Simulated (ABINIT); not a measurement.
# Vibrational modes of CdO

Monteponite (CdO), cubic, space group Fm3̄m (No. 225), with a = 4.635 Å. The arrows show how the atoms move in one of the vibrations at the zone centre; half a period later all arrows turn round. Modes computed with LDA in ABINIT (a plane-wave cutoff of 599 eV and 12 × 12 × 12 k-points), at the computed lattice constants.

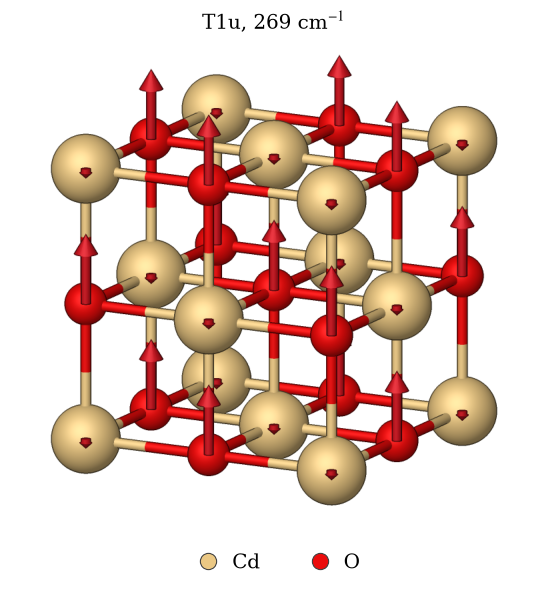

The T1u mode at 269 cm⁻¹ is threefold, so the motion can also point elsewhere; in it the O and Cd atoms move against each other, O 7.0 times as far as Cd, the inverse of their mass ratio.

Wall times in the study that this comes from, which may hold more runs than are used here (ABINIT, LDA, CdO, 2 atoms, k-mesh 12×12×12, cutoff 22 Ha), on shared hosts:

| run | hardware | wall time |
| --- | --- | --- |
| single point | 4 MPI ranks of Arm Neoverse V2 | 13 s |
| zone-centre linear response | 4 MPI ranks of Arm Neoverse V2 | 97 s |
| zone-centre analysis | 1 thread of Arm Neoverse V2 | 0.5 s |

Each time is that of one step. Some steps read the files of earlier runs, which need not all be listed here.
